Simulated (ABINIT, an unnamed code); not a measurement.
## A GW run on TlSe (I4/mcm) in ABINIT, with inputs changed

Aim: change inputs of a GW run on TlSe (I4/mcm) and see what moves.

Calculated with ABINIT 10.8.3; LDA and many-body steps on it, plane waves.

## 1. Starting point

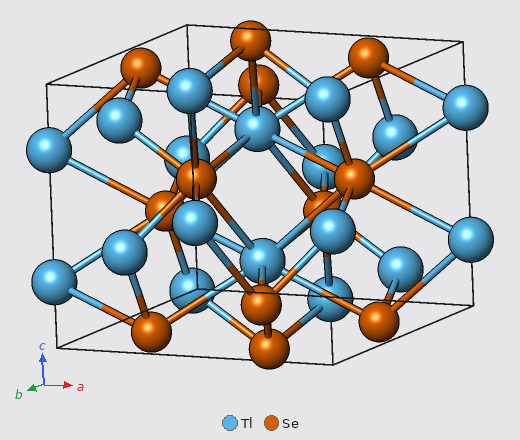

The cell as given, from a free direction (thallium blue, selenium orange). This picture shows the conventional cell, with its axes. Some periodic images of atoms are drawn too.

The cell and positions come from the Crystallography Open Database and are kept as given unless a step says otherwise. Spin-orbit coupling is left out unless a step names it.

## 2. Screening, 2×2×2 mesh, 236 bands, screening to 141.5 eV

This step: ABINIT 10.8.3; RPA screening on LDA, plane waves, norm-conserving pseudopotentials.

The RPA dielectric matrix is built and inverted for each q.

Contents of run.abi:

```
acell 3*1.0 Angstrom
rprim 
  -4.010000000000 4.010000000000 3.485500000000
  4.010000000000 -4.010000000000 3.485500000000
  4.010000000000 4.010000000000 -3.485500000000
ntypat 2
znucl 81 34
natom 8
typat 1 1 1 1 2 2 2 2
xred 
  0.250000000000 0.250000000000 0.000000000000
  0.750000000000 0.750000000000 0.000000000000
  0.750000000000 0.250000000000 0.500000000000
  0.250000000000 0.750000000000 0.500000000000
  0.678400000000 0.178400000000 0.856800000000
  0.178400000000 0.321600000000 0.500000000000
  0.321600000000 0.821600000000 0.143200000000
  0.821600000000 0.678400000000 0.500000000000
pp_dirpath "pseudos"
pseudos "Tl.upf, Se.upf"
ecut 48
ngkpt 2 2 2
nshiftk 1
shiftk 0 0 0
kptopt 1
chksymbreak 0
istwfk *1
occopt 1
irdwfk 1
optdriver 3
nband 236
ecuteps 5.2
inclvkb 2
awtr 1
symchi 1
indata_prefix "in"
outdata_prefix "out"
tmpdata_prefix "tmp"
```

Launch:

```
$ OMP_NUM_THREADS=1 mpirun -n 16 abinit run.abi > log
```

The program printed:

```text
.Version 10.8.3 of ABINIT. v10.8.2 released Aug 2026.

 Symmetries : space group I4/m c m (#140); Bravais tI (body-center tetrag.)
[... echo of the input left out ...]
== DATASET  1 ==================================================================
-   mpi_nproc: 16, omp_nthreads: 1 (-1 if OMP is not activated)

--- !DatasetInfo
iteration_state: {dtset: 1, }
dimensions: {natom: 8, nkpt: 4, mband: 236, nsppol: 1, nspinor: 1, nspden: 1, mpw: 24073, }
cutoff_energies: {ecut:  48.0, pawecutdg:  -1.0, }
electrons: {nelect:   1.80000000E+02, charge:   0.00000000E+00, occopt:   1.00000000E+00, tsmear:   1.00000000E-02, }

 SCREENING: Calculation of the susceptibility and dielectric matrices

 Based on a program developped by R.W. Godby, V. Olevano, G. Onida, and L. Reining.
 Incorporated in ABINIT by V. Olevano, G.-M. Rignanese, and M. Torrent.
.Using double precision arithmetic ; gwpc =  8

[... cell and pseudopotentials left out ...]
--------------------------------------------------------------------------------

 ==== K-mesh for the wavefunctions ====
 Number of points in the irreducible wedge :     4
[... list of points left out ...]
 Together with 16 symmetry operations and time-reversal symmetry
 yields     8 points in the full Brillouin Zone.

 ==== Q-mesh for the screening function ====
 Number of points in the irreducible wedge :     4
[... list of points left out ...]
 Together with 16 symmetry operations and time-reversal symmetry
 yields     8 points in the full Brillouin Zone.

 setmesh: FFT mesh size selected  =    54x   54x   54
          total number of points  =       157464

 vcoul_init : cutoff-mode = AUXILIARY_FUNCTION
 q-points for optical limit:   1
     1)      0.000010    0.000020    0.000030

- screening: taking advantage of time-reversal symmetry
- Maximum band index for partially occupied states nbvw = 90
- Remaining bands to be divided among processors   nbcw = 146
- Number of bands treated by each node ~9

 Number of electrons calculated from density =  180.0000; Expected =  180.0000
 average of density, n =  0.118977
 r_s =    1.2613
 omega_plasma =   33.2726 [eV]

 calculating chi0 at frequencies [eV] :
  1    0.000000E+00    0.000000E+00
  2    0.000000E+00    3.327259E+01

--------------------------------------------------------------------------------
  q-point number  1        q = ( 0.000000, 0.000000, 0.000000) [r.l.u.]
--------------------------------------------------------------------------------
[... chi0 elements left out ...]
 For q-point:  0.000010 0.000020 0.000030
  dielectric constant =  11.0630
  dielectric constant without local fields =  12.9697

  Average fulfillment of the sum rule on Im[epsilon] for q-point    1 :     34.97  [%]
[... wings left out ...]
  q-point number  2        q = ( 0.500000, 0.000000, 0.000000) [r.l.u.]
--------------------------------------------------------------------------------
[... chi0 elements left out ...]
  Average fulfillment of the sum rule on Im[epsilon] for q-point    2 :     38.34  [%]

 [... 2 further q-points ...]
```

Elapsed: 2.6 min, on 16 MPI ranks of Arm Neoverse V2, shared host; peak memory 23 GiB; 41 min of CPU time.

This step gave:

* ε∞ with local fields, on this mesh, along the program's q direction: 11.06
* the same without local fields: 12.97
* plasma frequency: 33.27 eV
* plane waves in the screening matrix: 855

Local fields lower ε∞ by 15 %. On a Γ-centred mesh this coarse the value itself is usually too large, while a short band sum pulls it down.

## 3. Base

The self-energy is evaluated for the states that the input lists, and the levels follow from it, in one-shot runs by the linearised quasiparticle equation.

This step: G0W0 on LDA, plane waves, norm-conserving pseudopotentials.

run.abi: that of step 2 with these lines changed.

```diff
@@ -29,8 +29,17 @@
 irdwfk 1
-optdriver 3
+optdriver 4
 nband 236
+gwcalctyp 0
+ecutsigx 48
+symsigma 1
+nkptgw 2
+kptgw 
+  0.5000000000 0.5000000000 0.5000000000
+  0.0000000000 0.0000000000 0.0000000000
+bdgw 
+  89 92
+  89 92
 ecuteps 5.2
-inclvkb 2
-awtr 1
-symchi 1
+irdscr 1
+ppmodel 1
 indata_prefix "in"
```

The program printed:

```text
.Version 10.8.3 of ABINIT. v10.8.2 released Aug 2026.

 Symmetries : space group I4/m c m (#140); Bravais tI (body-center tetrag.)
[... echo of the input left out ...]
== DATASET  1 ==================================================================
-   mpi_nproc: 16, omp_nthreads: 1 (-1 if OMP is not activated)

--- !DatasetInfo
iteration_state: {dtset: 1, }
dimensions: {natom: 8, nkpt: 4, mband: 236, nsppol: 1, nspinor: 1, nspden: 1, mpw: 24073, }
cutoff_energies: {ecut:  48.0, pawecutdg:  -1.0, }
electrons: {nelect:   1.80000000E+02, charge:   0.00000000E+00, occopt:   1.00000000E+00, tsmear:   1.00000000E-02, }

 SIGMA: Calculation of the GW corrections

 Based on a program developped by R.W. Godby, V. Olevano, G. Onida, and L. Reining.
 Incorporated in ABINIT by V. Olevano, G.-M. Rignanese, and M. Torrent.
.Using double precision arithmetic ; gwpc =  8

[... cell and pseudopotentials left out ...]
--------------------------------------------------------------------------------

 ==== K-mesh for the wavefunctions ====
 Number of points in the irreducible wedge :     4
[... list of points left out ...]
 Together with 16 symmetry operations and time-reversal symmetry
 yields     8 points in the full Brillouin Zone.

 ==== Q-mesh for screening function ====
 Number of points in the irreducible wedge :     4
[... list of points left out ...]
 Together with 16 symmetry operations and time-reversal symmetry
 yields     8 points in the full Brillouin Zone.

 vcoul_init : cutoff-mode = AUXILIARY_FUNCTION
 q-points for optical limit:   1
     1)      0.000010    0.000020    0.000030
 setmesh: FFT mesh size selected  =    72x   72x   72
          total number of points  =       373248

 Number of electrons calculated from density =  180.0000; Expected =  180.0000
 average of density, n =  0.118977
 r_s =    1.2613
 omega_plasma =   33.2726 [eV]

 === KS Band Gaps ===
  >>>> For spin  1
   Minimum direct gap =   0.4476 [eV], located at k-point      :   0.5000  0.5000  0.5000
   Fundamental gap    =   0.4476 [eV], Top of valence bands at :   0.5000  0.5000  0.5000
                                       Bottom of conduction at :   0.5000  0.5000  0.5000
 SIGMA fundamental parameters:
 PLASMON POLE MODEL  1
 number of plane-waves for SigmaX                24073
 number of plane-waves for SigmaC and W            855
 number of plane-waves for wavefunctions         24073
 number of bands                                   236
 number of independent spin polarizations            1
 number of spinorial components                      1
 number of k-points in IBZ                           4
 number of q-points in IBZ                           4
 number of symmetry operations                      16
 number of k-points in BZ                            8
 number of q-points in BZ                            8
 number of frequencies for dSigma/dE                 9
 frequency step for dSigma/dE [eV]                0.25
 number of omega for Sigma on real axis              0
 max omega for Sigma on real axis  [eV]           0.00
 zcut for avoiding poles [eV]                     0.10

 EPSILON^-1 parameters (SCR file):
 dimension of the eps^-1 matrix on file            855
 dimension of the eps^-1 matrix used               855
 number of plane-waves for wavefunctions         24073
 number of bands                                   236
 number of q-points in IBZ                           4
 number of frequencies                               2
 number of real frequencies                          1
 number of imag frequencies                          1

 matrix elements of self-energy operator (all in [eV])

 Perturbative Calculation

--- !SelfEnergy_ee
iteration_state: {dtset: 1, }
kpoint     : [   0.500,    0.500,    0.500, ]
spin       : 1
KS_gap     :    0.448
QP_gap     :    0.788
Delta_QP_KS:    0.341
data: !SigmaeeData |
     Band     E0 <VxcDFT>   SigX SigC(E0)      Z dSigC/dE  Sig(E)    E-E0       E
       89   5.364 -14.204 -16.189   2.488   0.790  -0.266 -13.807   0.397   5.761
       90   6.393 -14.987 -15.973   1.678   0.803  -0.245 -14.432   0.555   6.948
       91   6.841 -10.718  -6.866  -2.768   0.827  -0.209  -9.822   0.896   7.736
       92   7.595 -14.750 -10.675  -2.494   0.807  -0.239 -13.474   1.276   8.872

--- !SelfEnergy_ee
iteration_state: {dtset: 1, }
kpoint     : [   0.000,    0.000,    0.000, ]
spin       : 1
KS_gap     :    1.943
QP_gap     :    2.715
Delta_QP_KS:    0.773
data: !SigmaeeData |
     Band     E0 <VxcDFT>   SigX SigC(E0)      Z dSigC/dE  Sig(E)    E-E0       E
       89   5.140 -14.744 -15.834   1.795   0.796  -0.257 -14.183   0.561   5.701
       90   5.407 -14.367 -16.266   2.403   0.791  -0.264 -13.968   0.398   5.806
       91   7.350 -14.219 -10.446  -2.324   0.808  -0.237 -13.048   1.171   8.521
       92   8.023 -15.212 -10.948  -2.550   0.797  -0.255 -13.847   1.365   9.388

== END DATASET(S) ==============================================================
================================================================================

 -outvars: echo values of variables after computation  --------
           etotal      0.0000000000E+00
            nband         236
             nkpt           4
          spgroup         140
 [... the other variables as echoed above ...]

 Calculation completed.
```

Run time: 21 s. Hardware: 16 MPI ranks; peak memory 8.8 GiB.

This step gave:

- G0W0 gap on the points computed: 0.7880 eV
- starting gap on the mesh: 0.4476 eV
- k of the valence top: 0.5, 0.5, 0.5
- k of the conduction bottom: 0.5, 0.5, 0.5
- Z at the valence top: 0.803
- Z at the conduction bottom: 0.827
- least direct G0W0 gap on the computed points: 0.7880 eV

The gap on the mesh goes from 0.45 eV to 0.79 eV, a correction of +0.34 eV.

## 4. Scissors in G

run.abi: that of step 3 with these lines changed.

```diff
@@ -44,2 +44,3 @@
 ppmodel 1
+mbpt_sciss 1.0 eV
 indata_prefix "in"
```

The program printed:

```text
.Version 10.8.3 of ABINIT. v10.8.2 released Aug 2026.

 Symmetries : space group I4/m c m (#140); Bravais tI (body-center tetrag.)
[... echo of the input left out ...]
== DATASET  1 ==================================================================
-   mpi_nproc: 16, omp_nthreads: 1 (-1 if OMP is not activated)

--- !DatasetInfo
iteration_state: {dtset: 1, }
dimensions: {natom: 8, nkpt: 4, mband: 236, nsppol: 1, nspinor: 1, nspden: 1, mpw: 24073, }
cutoff_energies: {ecut:  48.0, pawecutdg:  -1.0, }
electrons: {nelect:   1.80000000E+02, charge:   0.00000000E+00, occopt:   1.00000000E+00, tsmear:   1.00000000E-02, }

 SIGMA: Calculation of the GW corrections

 Based on a program developped by R.W. Godby, V. Olevano, G. Onida, and L. Reining.
 Incorporated in ABINIT by V. Olevano, G.-M. Rignanese, and M. Torrent.
.Using double precision arithmetic ; gwpc =  8

[... cell and pseudopotentials left out ...]
--------------------------------------------------------------------------------

 ==== K-mesh for the wavefunctions ====
 Number of points in the irreducible wedge :     4
[... list of points left out ...]
 Together with 16 symmetry operations and time-reversal symmetry
 yields     8 points in the full Brillouin Zone.

 ==== Q-mesh for screening function ====
 Number of points in the irreducible wedge :     4
[... list of points left out ...]
 Together with 16 symmetry operations and time-reversal symmetry
 yields     8 points in the full Brillouin Zone.

 vcoul_init : cutoff-mode = AUXILIARY_FUNCTION
 q-points for optical limit:   1
     1)      0.000010    0.000020    0.000030
 setmesh: FFT mesh size selected  =    72x   72x   72
          total number of points  =       373248

 Number of electrons calculated from density =  180.0000; Expected =  180.0000
[...]
max omega for Sigma on real axis  [eV]           0.00
 zcut for avoiding poles [eV]                     0.10
 scissor energy [eV]                              1.00

 EPSILON^-1 parameters (SCR file):
 dimension of the eps^-1 matrix on file            855
 dimension of the eps^-1 matrix used               855
 number of plane-waves for wavefunctions         24073
 number of bands                                   236
 number of q-points in IBZ                           4
 number of frequencies                               2
 number of real frequencies                          1
 number of imag frequencies                          1

 matrix elements of self-energy operator (all in [eV])

 Perturbative Calculation

--- !SelfEnergy_ee
iteration_state: {dtset: 1, }
kpoint     : [   0.500,    0.500,    0.500, ]
spin       : 1
KS_gap     :    0.448
QP_gap     :    0.870
Delta_QP_KS:    0.423
data: !SigmaeeData |
     Band     E0 <VxcDFT>   SigX SigC(E0)      Z dSigC/dE  Sig(E)    E-E0       E
       89   5.364 -14.204 -16.189   2.544   0.792  -0.263 -13.761   0.442   5.806
       90   6.393 -14.987 -15.973   1.744   0.806  -0.241 -14.377   0.611   7.004
       91   6.841 -10.718  -6.866  -2.811   0.829  -0.206  -9.685   1.033   7.874
[...]
--- !SelfEnergy_ee
iteration_state: {dtset: 1, }
kpoint     : [   0.000,    0.000,    0.000, ]
spin       : 1
KS_gap     :    1.943
QP_gap     :    2.807
Delta_QP_KS:    0.864
data: !SigmaeeData |
     Band     E0 <VxcDFT>   SigX SigC(E0)      Z dSigC/dE  Sig(E)    E-E0       E
[...]
91   7.350 -14.219 -10.446  -2.391   0.812  -0.232 -12.909   1.310   8.660
       92   8.023 -15.212 -10.948  -2.616   0.800  -0.251 -13.693   1.519   9.542

== END DATASET(S) ==============================================================
================================================================================

 -outvars: echo values of variables after computation  --------
           etotal      0.0000000000E+00
            nband         236
             nkpt           4
          spgroup         140
 [... the other variables as echoed above ...]

 Calculation completed.
```

The job ended after 21 s (16 MPI ranks; peak memory 8.8 GiB; 5.5 min of CPU time).

Numbers from this step:

```
G0W0 gap on the points computed              : 0.8700 eV
starting gap on the mesh                     : 0.4476 eV
k of the valence top                         : 0.5, 0.5, 0.5
k of the conduction bottom                   : 0.5, 0.5, 0.5
Z at the valence top                         : 0.806
Z at the conduction bottom                   : 0.829
least direct G0W0 gap on the computed points : 0.8700 eV
```

(Part 1 of 2 ends here.)

[Paths, hosts, dates, memory and timing lines, banners, echoed tables and standing remarks are left out of the program output.]

[Logs are printed without paths, hosts, clocks, repeated set-up lines and the standing remarks that a program may print on its own settings, such as how far it seeks lower states.]

[Runs of the session that timed out or met a known fault of the program may be left out.]

[Hosts, paths, dates, database ids (printed as entryN), source tags and the programs' standing remarks are cut or masked in the printed files.]

[G0W0 gaps are taken among the corrected bands and points alone; a level outside them can change the order at an edge.]

[Where the unnamed code stands beside ABINIT at settings called matched, ABINIT's density can come from a denser mesh and the files from another edition; pairs whose starting gaps differed by over 0.03 eV were left out, so agreement reads better than it is.]
